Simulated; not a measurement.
**C₂H₅BrTe: one molecule under many settings**

Aim: run C₂H₅BrTe under a spread of inputs, and see what each costs and gives.

The runs use an electronic-structure code, Gaussian basis; the settings change from run to run.

1 further run of the same task is left out (for a known fault of the program). Runs told in other sessions of the task aren't counted.

## 1. The molecule

The geometry comes from an earlier relaxation with PBE0-D4 in a triple-zeta def2 set; it is a stationary point, not always the lowest conformer. Te takes a core potential in def2 sets; no spin-orbit term is included.

SMILES `CC(Br)[TeH]`, 9 atoms, charge 0, spin multiplicity 1.

Atoms are counted from 1 here; the program's logs count them from 0.

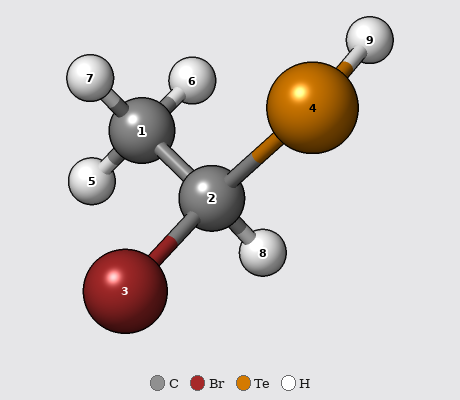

The geometry (carbon grey, bromine red, tellurium orange, hydrogen white); atoms are numbered from 1 in the order of the file.

As a file:

```xyz
9

C     0.1843    0.9783   -0.0119
C    -0.2317   -0.3821    0.4761
Br    0.5134   -0.7483    2.2399
Te    0.4177   -2.0113   -0.7807
H    -0.1559    1.7534    0.6804
H    -0.2646    1.1689   -0.9907
H     1.2678    1.0475   -0.1127
H    -1.3068   -0.4683    0.6075
H    -0.3360   -1.3844   -2.1249
```

## 2. HSE06/def2-SVP

This run has atoms shaken by 0.03 Å.

Contents of in.yaml:

```yaml
crystal:
  periodic: [false, false, false]
  atoms:
    - {symbol: C, position_ang: [0.213986, 0.947730, -0.030170]}
    - {symbol: C, position_ang: [-0.235902, -0.369134, 0.485320]}
    - {symbol: Br, position_ang: [0.494320, -0.768324, 2.239696]}
    - {symbol: Te, position_ang: [0.354484, -1.938951, -0.757021]}
    - {symbol: H, position_ang: [-0.222212, 1.755030, 0.657254]}
    - {symbol: H, position_ang: [-0.303009, 1.167539, -1.002654]}
    - {symbol: H, position_ang: [1.244737, 1.041739, -0.105193]}
    - {symbol: H, position_ang: [-1.276183, -0.458978, 0.573867]}
    - {symbol: H, position_ang: [-0.317543, -1.386440, -2.159943]}
basis:
  gaussian: {orbitals: def2-SVP}
hamiltonian: {xc: {name: HSE06}}
output: {forces: true}
```

On the command line:

```bash
> dft run in.yaml --threads 4 --pin off --events-out ev --progress --plain --max-ram 10444MiB
```

Output, shortened:

```text
Functional definition: HSE06
  name "HSE06"
  cite "Heyd, Scuseria & Ernzerhof, J. Chem. Phys. 118, 8207 (2003) doi:10.1063/1.1564060"
  cite "Krukau, Vydrov, Izmaylov & Scuseria, J. Chem. Phys. 125, 224106 (2006) doi:10.1063/1.2404663"
  cite "Heyd & Scuseria, J. Chem. Phys. 120, 7274 (2004) doi:10.1063/1.1668634"
  cite "Ernzerhof & Perdew, J. Chem. Phys. 109, 3313 (1998) doi:10.1063/1.476928"
  cite "Perdew, Burke & Ernzerhof, Phys. Rev. Lett. 77, 3865 (1996) doi:10.1103/PhysRevLett.77.3865"
  parent pbe
[...]
  # The whole range is PBE's own exchange, as in plane waves. The composition of these papers is wPBEh.
[...]
1188 factors; integrals over basis functions are off by at most 1.4e-3 eV
84 factors; integrals over basis functions are off by at most 3.6e-7 eV
[...]
mean field -79473.86688756 eV, -2920.6107387961 hartree, gradient 6.4e-6 eV, S^2 0.000000; 0 other end points of the search recorded, 0 dependent functions left out
[...]
reference -79473.86692117 eV, -2920.6107400312 hartree; 38, 38 occupied and 73, 73 virtual orbitals, 1188 factors
Total energy: -79473.86692117 eV, -2920.6107400312 hartree
Atom 0 at     0.213986     0.947730    -0.030170 Å, force    -3.847693     1.810794     0.628939 eV/Å
Atom 1 at    -0.235902    -0.369134     0.485320 Å, force     1.323483     0.337890     0.062622 eV/Å
Atom 2 at     0.494320    -0.768324     2.239696 Å, force     0.009231     0.021687     0.148181 eV/Å
Atom 3 at     0.354484    -1.938951    -0.757021 Å, force     0.866637    -1.830197    -0.556822 eV/Å
Atom 4 at    -0.222212     1.755030     0.657254 Å, force     0.810329    -0.702968    -0.602242 eV/Å
Atom 5 at    -0.303009     1.167539    -1.002654 Å, force     0.581401    -0.303767     0.367496 eV/Å
Atom 6 at     1.244737     1.041739    -0.105193 Å, force     2.385666     0.232027    -0.255413 eV/Å
Atom 7 at    -1.276183    -0.458978     0.573867 Å, force    -1.890999     0.111822     0.400265 eV/Å
Atom 8 at    -0.317543    -1.386440    -2.159943 Å, force    -0.238055     0.322712    -0.193026 eV/Å
Dipole moment:    -0.192982     0.296171    -0.209683 e Å
```

It took 2.3 s on 4 threads of Arm Neoverse V1, shared host; peak memory 0.28 GiB.

Largest force 4.299 eV/Å, dipole 1.97 D.

## 3. PBEsol/ANO-RCC-VTZP

Options: multiplicity 3, restricted open-shell orbitals, finite nuclei, D3(BJ) dispersion, high accuracy, the search for lower states set to off.

Contents of in.yaml:

```yaml
crystal:
  periodic: [false, false, false]
  atoms:
    - {symbol: C, position_ang: [0.184344, 0.978273, -0.011944]}
    - {symbol: C, position_ang: [-0.231658, -0.382058, 0.476066]}
    - {symbol: Br, position_ang: [0.513442, -0.748306, 2.239850]}
    - {symbol: Te, position_ang: [0.417740, -2.011345, -0.780724]}
    - {symbol: H, position_ang: [-0.155894, 1.753434, 0.680363]}
    - {symbol: H, position_ang: [-0.264586, 1.168938, -0.990745]}
    - {symbol: H, position_ang: [1.267803, 1.047474, -0.112698]}
    - {symbol: H, position_ang: [-1.306754, -0.468295, 0.607543]}
    - {symbol: H, position_ang: [-0.336037, -1.384417, -2.124913]}
basis:
  gaussian: {orbitals: ANO-RCC-VTZP, nuclear_model: gaussian}
magnetization: {spin_polarized: false, initial_magnetization: 2}
hamiltonian: {xc: {name: PBEsol}, dispersion: d3bj}
accuracy: high
scf: {lower_state_search: off}
```

Same command.

Output, shortened:

```text
Functional definition: PBEsol
  name "PBEsol"
  cite "Perdew et al., Phys. Rev. Lett. 100, 136406 (2008) doi:10.1103/PhysRevLett.100.136406"
  cite "Perdew, Burke & Ernzerhof, Phys. Rev. Lett. 77, 3865 (1996) doi:10.1103/PhysRevLett.77.3865"
  parent pbesol
[...]
4529 factors; integrals over basis functions are off by at most 4.9e-9 eV
[...]
mean field -257772.04702167 eV, -9472.9480038775 hartree, gradient 5.7e-8 eV, S^2 2.000000; 0 other end points of the search recorded, 0 dependent functions left out
reference -257772.04702766 eV, -9472.9480040976 hartree; 53, 51 occupied and 188, 190 virtual orbitals, 4529 factors
Total energy: -257772.15576380 eV, -9472.9520000772 hartree
Relativity: scalar
Checks for a lower state left out: stability, starts, cluster_reference, orbital_swaps, neighbouring_geometries, increment
```

It took 1.7 min on 4 threads of Arm Neoverse V1, shared host; peak memory 1.5 GiB.

## 4. B3LYP/def2-mTZVP

Set apart from the defaults: finite nuclei, D3(BJ) dispersion.

in.yaml, as its differences from that of step 3:

```diff
@@ -13,6 +13,4 @@
 basis:
-  gaussian: {orbitals: ANO-RCC-VTZP, nuclear_model: gaussian}
-magnetization: {spin_polarized: false, initial_magnetization: 2}
-hamiltonian: {xc: {name: PBEsol}, dispersion: d3bj}
-accuracy: high
-scf: {lower_state_search: off}
+  gaussian: {orbitals: def2-mTZVP, nuclear_model: gaussian}
+hamiltonian: {xc: {name: B3LYP}, dispersion: d3bj}
+output: {forces: true}
```

Same command.

Output, shortened:

```text
Functional definition: B3LYP
  name "B3LYP"
  cite "Stephens, Devlin, Chabalowski & Frisch, J. Phys. Chem. 98, 11623 (1994) doi:10.1021/j100096a001"
  cite "Becke, Phys. Rev. A 38, 3098 (1988) doi:10.1103/PhysRevA.38.3098"
  cite "Lee, Yang & Parr, Phys. Rev. B 37, 785 (1988) doi:10.1103/PhysRevB.37.785"
  cite "Vosko, Wilk & Nusair, Can. J. Phys. 58, 1200 (1980) doi:10.1139/p80-159"
[...]
1269 factors; integrals over basis functions are off by at most 1.1e-3 eV
[...]
mean field -79498.30439606 eV, -2921.5088006690 hartree, gradient 5.3e-5 eV, S^2 0.000000; 0 other end points of the search recorded, 0 dependent functions left out
[...]
reference -79498.30465842 eV, -2921.5088103106 hartree; 38, 38 occupied and 87, 87 virtual orbitals, 1269 factors
Total energy: -79498.77925143 eV, -2921.5262512820 hartree
Atom 0 at     0.184344     0.978273    -0.011944 Å, force     0.022497     0.166566    -0.059248 eV/Å
Atom 1 at    -0.231658    -0.382058     0.476066 Å, force    -0.416002     0.170006    -0.136253 eV/Å
Atom 2 at     0.513442    -0.748306     2.239850 Å, force     0.195982    -0.065611     0.558954 eV/Å
Atom 3 at     0.417740    -2.011345    -0.780724 Å, force     0.231861    -0.442391    -0.103244 eV/Å
Atom 4 at    -0.155894     1.753434     0.680363 Å, force     0.021508    -0.007575    -0.043019 eV/Å
Atom 5 at    -0.264586     1.168938    -0.990745 Å, force     0.022073     0.017324     0.034192 eV/Å
Atom 6 at     1.267803     1.047474    -0.112698 Å, force    -0.053741     0.016983     0.000637 eV/Å
Atom 7 at    -1.306754    -0.468295     0.607543 Å, force     0.097702     0.045532    -0.030022 eV/Å
Atom 8 at    -0.336037    -1.384417    -2.124913 Å, force    -0.121880     0.099166    -0.221997 eV/Å
Dipole moment:    -0.167974     0.240724    -0.238538 e Å
```

Run time: 2.5 s. Hardware: 4 threads of Arm Neoverse V1, shared host; peak memory 0.31 GiB.

Largest force 0.596 eV/Å, dipole 1.82 D.

## 5. HF/def2-mTZVP

This run has the search for lower states set to off.

in.yaml, as its differences from that of step 4:

```diff
@@ -13,4 +13,5 @@
 basis:
-  gaussian: {orbitals: def2-mTZVP, nuclear_model: gaussian}
-hamiltonian: {xc: {name: B3LYP}, dispersion: d3bj}
+  gaussian: {orbitals: def2-mTZVP}
+hamiltonian: {xc: {name: HF}}
+scf: {lower_state_search: off}
 output: {forces: true}
```

Launched as before.

Output, shortened:

```text
Functional definition: HF
  name "HF"
  cite "Fock, Z. Phys. 61, 126 (1930) doi:10.1007/BF01340294"
  parent pbe
[...]
1269 factors; integrals over basis functions are off by at most 1.1e-3 eV
[...]
mean field -79404.27627438 eV, -2918.0533309319 hartree, gradient 2.4e-6 eV, S^2 0.000000; 0 other end points of the search recorded, 0 dependent functions left out
[...]
reference -79404.27627438 eV, -2918.0533309319 hartree; 38, 38 occupied and 87, 87 virtual orbitals, 1269 factors
Total energy: -79404.27627438 eV, -2918.0533309319 hartree
Atom 0 at     0.184344     0.978273    -0.011944 Å, force     0.130901     0.574452    -0.176559 eV/Å
Atom 1 at    -0.231658    -0.382058     0.476066 Å, force    -0.558535    -0.376683    -0.033145 eV/Å
Atom 2 at     0.513442    -0.748306     2.239850 Å, force     0.080332     0.028555     0.367503 eV/Å
Atom 3 at     0.417740    -2.011345    -0.780724 Å, force    -0.073524    -0.015437    -0.214775 eV/Å
Atom 4 at    -0.155894     1.753434     0.680363 Å, force     0.124039    -0.236760    -0.252354 eV/Å
Atom 5 at    -0.264586     1.168938    -0.990745 Å, force     0.140097    -0.034055     0.320105 eV/Å
Atom 6 at     1.267803     1.047474    -0.112698 Å, force    -0.375039     0.011523     0.042072 eV/Å
Atom 7 at    -1.306754    -0.468295     0.607543 Å, force     0.491625     0.117181    -0.073500 eV/Å
Atom 8 at    -0.336037    -1.384417    -2.124913 Å, force     0.040104    -0.068776     0.020652 eV/Å
Dipole moment:    -0.199344     0.263732    -0.295298 e Å
Checks for a lower state left out: stability, starts, cluster_reference, orbital_swaps, neighbouring_geometries, increment
```

Wall time 1.4 s (4 threads of Arm Neoverse V1, shared host); peak memory 0.29 GiB.

Largest force 0.674 eV/Å, dipole 2.13 D.

## 6. PBE0-DH/def2-TZVPP

This run has charge +1, multiplicity 2, atoms shaken by 0.15 Å, a grid of angular degree 11, the search for lower states set to light.

Contents of in.yaml:

```yaml
crystal:
  periodic: [false, false, false]
  atoms:
    - {symbol: C, position_ang: [0.190820, 0.990387, 0.021915]}
    - {symbol: C, position_ang: [-0.243094, -0.561198, 0.199291]}
    - {symbol: Br, position_ang: [0.573330, -0.700382, 2.229707]}
    - {symbol: Te, position_ang: [0.281279, -2.094425, -0.881377]}
    - {symbol: H, position_ang: [-0.029008, 1.682780, 0.719782]}
    - {symbol: H, position_ang: [-0.176653, 1.082634, -1.128332]}
    - {symbol: H, position_ang: [1.371743, 1.029315, 0.093430]}
    - {symbol: H, position_ang: [-1.309447, -0.380484, 0.469213]}
    - {symbol: H, position_ang: [-0.327259, -1.395203, -2.015555]}
basis:
  gaussian: {orbitals: def2-TZVPP, final_grid: {core_spheres: 5, valence_spheres: 4, degree: 11}}
total_charge: 1
magnetization: {spin_polarized: true, initial_magnetization: 1}
hamiltonian: {xc: {name: PBE0-DH}}
scf: {lower_state_search: light}
output: {forces: true}
```

Launched as before.

Output, shortened:

```text
Functional definition: PBE0-DH
  name "PBE0-DH"
  cite "Brémond & Adamo, J. Chem. Phys. 135, 024106 (2011) doi:10.1063/1.3604569"
  cite "Perdew, Burke & Ernzerhof, Phys. Rev. Lett. 77, 3865 (1996) doi:10.1103/PhysRevLett.77.3865"
[...]
1561 factors; integrals over basis functions are off by at most 1.1e-3 eV
[...]
mean field -79466.36867946 eV, -2920.3351847310 hartree, gradient 6.4e-6 eV, S^2 0.756746; 2 other end points of the search recorded, 0 dependent functions left out
15 core orbitals not correlated: weight in the atoms' cores, before any rotation towards them, 1.000 or more for the frozen orbitals, at most 0.000 for the correlated occupied ones
reference -79466.36869466 eV, -2920.3351852895 hartree; 23, 22 occupied and 192, 193 virtual orbitals, 1561 factors
second order -35.26961020 eV of doubles, -0.00000000 eV of singles
[...]
Total energy: -79470.77739594 eV, -2920.4972020731 hartree
Atom 0 at     0.190820     0.990387     0.021915 Å, force     3.732712    -4.513957    -6.685290 eV/Å
Atom 1 at    -0.243094    -0.561198     0.199291 Å, force    -0.279174     5.544315     6.484584 eV/Å
Atom 2 at     0.573330    -0.700382     2.229707 Å, force    -0.848418    -0.808835    -1.933178 eV/Å
Atom 3 at     0.281279    -2.094425    -0.881377 Å, force     2.581728    -3.675830     2.850891 eV/Å
Atom 4 at    -0.029008     1.682780     0.719782 Å, force    -2.191197     1.762542     2.266667 eV/Å
Atom 5 at    -0.176653     1.082634    -1.128332 Å, force     1.015959     1.041932     2.905935 eV/Å
Atom 6 at     1.371743     1.029315     0.093430 Å, force    -2.372801    -0.186995    -0.826450 eV/Å
Atom 7 at    -1.309447    -0.380484     0.469213 Å, force     0.445158    -1.243426    -0.547030 eV/Å
Atom 8 at    -0.327259    -1.395203    -2.015555 Å, force    -2.083968     2.080255    -4.516128 eV/Å
Dipole moment:    -0.271439    -0.078076    -1.111408 e Å
```

Wall time 30 s (4 threads of Arm Neoverse V1, shared host); peak memory 1.1 GiB.

Largest force 8.888 eV/Å, ⟨S²⟩ 0.757.

## 7. rPW86-PBE/def2-mTZVP

Contents of in.yaml:

```yaml
crystal:
  periodic: [false, false, false]
  atoms:
    - {symbol: C, position_ang: [0.184344, 0.978273, -0.011944]}
    - {symbol: C, position_ang: [-0.231658, -0.382058, 0.476066]}
    - {symbol: Br, position_ang: [0.513442, -0.748306, 2.239850]}
    - {symbol: Te, position_ang: [0.417740, -2.011345, -0.780724]}
    - {symbol: H, position_ang: [-0.155894, 1.753434, 0.680363]}
    - {symbol: H, position_ang: [-0.264586, 1.168938, -0.990745]}
    - {symbol: H, position_ang: [1.267803, 1.047474, -0.112698]}
    - {symbol: H, position_ang: [-1.306754, -0.468295, 0.607543]}
    - {symbol: H, position_ang: [-0.336037, -1.384417, -2.124913]}
basis:
  gaussian: {orbitals: def2-mTZVP}
hamiltonian: {xc: {name: rPW86-PBE}}
output: {forces: true}
```

The command is unchanged.

Output, shortened:

```text
Functional definition: rPW86-PBE
  name "rPW86-PBE"
  cite "Murray, Lee & Langreth, J. Chem. Theory Comput. 5, 2754 (2009) doi:10.1021/ct900365q"
  cite "Perdew, Burke & Ernzerhof, Phys. Rev. Lett. 77, 3865 (1996) doi:10.1103/PhysRevLett.77.3865"
  parent pbe
[...]
1314 factors; their error is unknown
[...]
mean field -79529.74870418 eV, -2922.6643576789 hartree, gradient 2.9e-5 eV, S^2 0.000000; 0 other end points of the search recorded, 0 dependent functions left out
[...]
reference -79529.74881123 eV, -2922.6643616128 hartree; 38, 38 occupied and 87, 87 virtual orbitals, 1314 factors
Total energy: -79529.74881123 eV, -2922.6643616128 hartree
Atom 0 at     0.184344     0.978273    -0.011944 Å, force     0.006441     0.148566    -0.052164 eV/Å
Atom 1 at    -0.231658    -0.382058     0.476066 Å, force    -0.450869     0.336287    -0.161516 eV/Å
Atom 2 at     0.513442    -0.748306     2.239850 Å, force     0.305305    -0.142782     0.839251 eV/Å
Atom 3 at     0.417740    -2.011345    -0.780724 Å, force     0.445086    -0.816026    -0.086013 eV/Å
Atom 4 at    -0.155894     1.753434     0.680363 Å, force    -0.036811     0.140893     0.067161 eV/Å
Atom 5 at    -0.264586     1.168938    -0.990745 Å, force    -0.049674     0.070803    -0.134245 eV/Å
Atom 6 at     1.267803     1.047474    -0.112698 Å, force     0.134337     0.047107    -0.025048 eV/Å
Atom 7 at    -1.306754    -0.468295     0.607543 Å, force    -0.113970     0.024330    -0.004785 eV/Å
Atom 8 at    -0.336037    -1.384417    -2.124913 Å, force    -0.239845     0.190822    -0.442642 eV/Å
Dipole moment:    -0.160027     0.240392    -0.213138 e Å
```

Wall time 3.5 s (4 threads of Arm Neoverse V1, shared host).

Largest force 0.933 eV/Å, dipole 1.72 D.

## 8. r2SCAN50/def2-mTZVP

in.yaml, as its differences from that of step 7:

```diff
@@ -14,3 +14,3 @@
   gaussian: {orbitals: def2-mTZVP}
-hamiltonian: {xc: {name: rPW86-PBE}}
+hamiltonian: {xc: {name: r2SCAN50}}
 output: {forces: true}
```

The command is unchanged.

Output, shortened:

```text
Functional definition: r2SCAN50
  name "r2SCAN50"
  cite "Bursch, Neugebauer, Ehlert & Grimme, J. Chem. Phys. 156, 134105 (2022) doi:10.1063/5.0086040"
  cite "Furness, Kaplan, Ning, Perdew & Sun, J. Phys. Chem. Lett. 11, 8208 (2020) doi:10.1021/acs.jpclett.0c02405"
  cite "Furness, Kaplan, Ning, Perdew & Sun, J. Phys. Chem. Lett. 11, 9248 (2020) doi:10.1021/acs.jpclett.0c03077"
  parent r2scan
[...]
1269 factors; integrals over basis functions are off by at most 1.1e-3 eV
[...]
mean field -79494.52273072 eV, -2921.3698270310 hartree, gradient 3.9e-5 eV, S^2 0.000000; 0 other end points of the search recorded, 0 dependent functions left out
[...]
reference -79494.52273773 eV, -2921.3698272887 hartree; 38, 38 occupied and 87, 87 virtual orbitals, 1269 factors
Total energy: -79494.52273773 eV, -2921.3698272887 hartree
Atom 0 at     0.184344     0.978273    -0.011944 Å, force     0.026673     0.062210    -0.010062 eV/Å
Atom 1 at    -0.231658    -0.382058     0.476066 Å, force    -0.188184    -0.031777    -0.008437 eV/Å
Atom 2 at     0.513442    -0.748306     2.239850 Å, force    -0.058916     0.073606    -0.139828 eV/Å
Atom 3 at     0.417740    -2.011345    -0.780724 Å, force    -0.093669     0.185347     0.008144 eV/Å
Atom 4 at    -0.155894     1.753434     0.680363 Å, force     0.104297    -0.232252    -0.206440 eV/Å
Atom 5 at    -0.264586     1.168938    -0.990745 Å, force     0.128021    -0.058110     0.288295 eV/Å
Atom 6 at     1.267803     1.047474    -0.112698 Å, force    -0.327622    -0.023678     0.038116 eV/Å
Atom 7 at    -1.306754    -0.468295     0.607543 Å, force     0.369384     0.057568    -0.047290 eV/Å
Atom 8 at    -0.336037    -1.384417    -2.124913 Å, force     0.040017    -0.032914     0.077502 eV/Å
Dipole moment:    -0.188142     0.263728    -0.275045 e Å
```

Wall time 4.1 s (4 threads of Arm Neoverse V1, shared host); peak memory 0.33 GiB.

Largest force 0.377 eV/Å, dipole 2.04 D.

## 9. wB97X-V/def2-SVP

Set apart from the defaults: charge +1, multiplicity 2, density fitting with def2-universal-jkfit.

in.yaml, as its differences from that of step 8:

```diff
@@ -13,4 +13,6 @@
 basis:
-  gaussian: {orbitals: def2-mTZVP}
-hamiltonian: {xc: {name: r2SCAN50}}
+  gaussian: {orbitals: def2-SVP, fitting: {mean_field: def2-universal-jkfit}}
+total_charge: 1
+magnetization: {spin_polarized: true, initial_magnetization: 1}
+hamiltonian: {xc: {name: wB97X-V}}
 output: {forces: true}
```

Launched as before.

Output, shortened:

```text
Functional definition: wB97X-V
  name "wB97X-V"
  cite "Mardirossian & Head-Gordon, Phys. Chem. Chem. Phys. 16, 9904 (2014) doi:10.1039/C3CP54374A"
  cite "Becke, J. Chem. Phys. 107, 8554 (1997) doi:10.1063/1.475007"
  cite "Vydrov & Van Voorhis, J. Chem. Phys. 133, 244103 (2010) doi:10.1063/1.3521275"
[...]
      + integral(e_c_pw_opposite_spin*poly(b97_u_opposite, cos0, cos1)) + vv10(b, c)
724 factors; integrals over basis functions are off by at most 3.5e-1 eV
724 factors; integrals over basis functions are off by at most 3.4e-7 eV
[...]
mean field -79468.70923598 eV, -2920.4211985964 hartree, gradient 7.8e-5 eV, S^2 0.753241; 0 other end points of the search recorded, 0 dependent functions left out
[...]
reference -79468.70923469 eV, -2920.4211985490 hartree; 38, 37 occupied and 73, 74 virtual orbitals, 724 factors
Total energy: -79468.70923469 eV, -2920.4211985490 hartree
Atom 0 at     0.184344     0.978273    -0.011944 Å, force     0.097299    -0.109902    -0.633539 eV/Å
Atom 1 at    -0.231658    -0.382058     0.476066 Å, force     0.487401    -0.048575     1.123659 eV/Å
Atom 2 at     0.513442    -0.748306     2.239850 Å, force    -0.021993    -0.124539    -0.198025 eV/Å
Atom 3 at     0.417740    -2.011345    -0.780724 Å, force    -0.078727     0.109717     0.051200 eV/Å
Atom 4 at    -0.155894     1.753434     0.680363 Å, force    -0.118102     0.082201     0.249456 eV/Å
Atom 5 at    -0.264586     1.168938    -0.990745 Å, force    -0.169452     0.212172    -0.284547 eV/Å
Atom 6 at     1.267803     1.047474    -0.112698 Å, force     0.385954     0.139345     0.045173 eV/Å
Atom 7 at    -1.306754    -0.468295     0.607543 Å, force    -0.569993    -0.204823    -0.218495 eV/Å
Atom 8 at    -0.336037    -1.384417    -2.124913 Å, force    -0.012387    -0.055596    -0.134882 eV/Å
Dipole moment:    -0.243472    -0.058470    -1.012328 e Å
```

Run time: 8 s. Hardware: 4 threads of Arm Neoverse V1, shared host; peak memory 0.62 GiB.

Largest force 1.226 eV/Å, ⟨S²⟩ 0.753.

## 10. All runs side by side

| level | charge | multiplicity | geometry | functions | energy (eV) | time |
| --- | --- | --- | --- | --- | --- | --- |
| HSE06/def2-SVP | 0 | 1 | shaken | 111 | -79473.867 | 2.3 s |
| PBEsol/ANO-RCC-VTZP | 0 | 3 | relaxed | 241 | -257772.156 | 1.7 min |
| B3LYP/def2-mTZVP | 0 | 1 | relaxed | 125 | -79498.779 | 2.5 s |
| HF/def2-mTZVP | 0 | 1 | relaxed | 125 | -79404.276 | 1.4 s |
| PBE0-DH/def2-TZVPP | 1 | 2 | shaken | 230 | -79470.777 | 30 s |
| rPW86-PBE/def2-mTZVP | 0 | 1 | relaxed | 125 | -79529.749 | 3.5 s |
| r2SCAN50/def2-mTZVP | 0 | 1 | relaxed | 125 | -79494.523 | 4.1 s |
| wB97X-V/def2-SVP | 1 | 2 | relaxed | 111 | -79468.709 | 8 s |

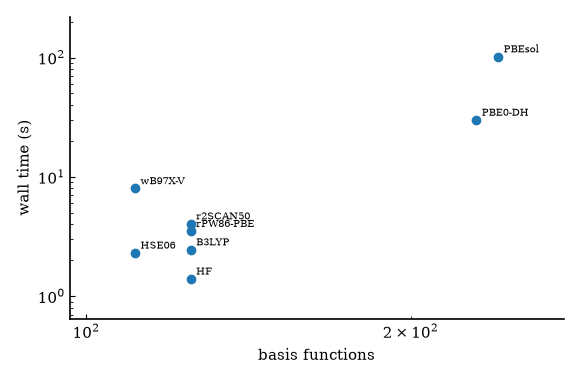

Wall time against the number of basis functions (shared host).

## 11. Outcome

| quantity | value |
| --- | --- |
| runs | 8 |
| quickest | HF/def2-mTZVP, 1.4 s |
| slowest | PBEsol/ANO-RCC-VTZP, 1.7 min |
| spread of total energies, same state and geometry | 125.5 eV |
| dipole, same state and geometry | 1.72 to 2.13 D |

**Reading.** PBEsol/ANO-RCC-VTZP took 73 times as long as HF/def2-mTZVP. The jobs differ in tasks and options as well as level. Total energies at one charge and spin differ by 125 eV between levels, so only differences within one level mean anything. At the PBE0-D4/def2-TZVP geometry and in the same state, the sound runs without point charges leave forces up to 0.93 eV/Å (rPW86-PBE/def2-mTZVP), against 4.3 eV/Å where the atoms were moved. At that geometry and state the dipole changes by 24 % between the lowest and highest value.
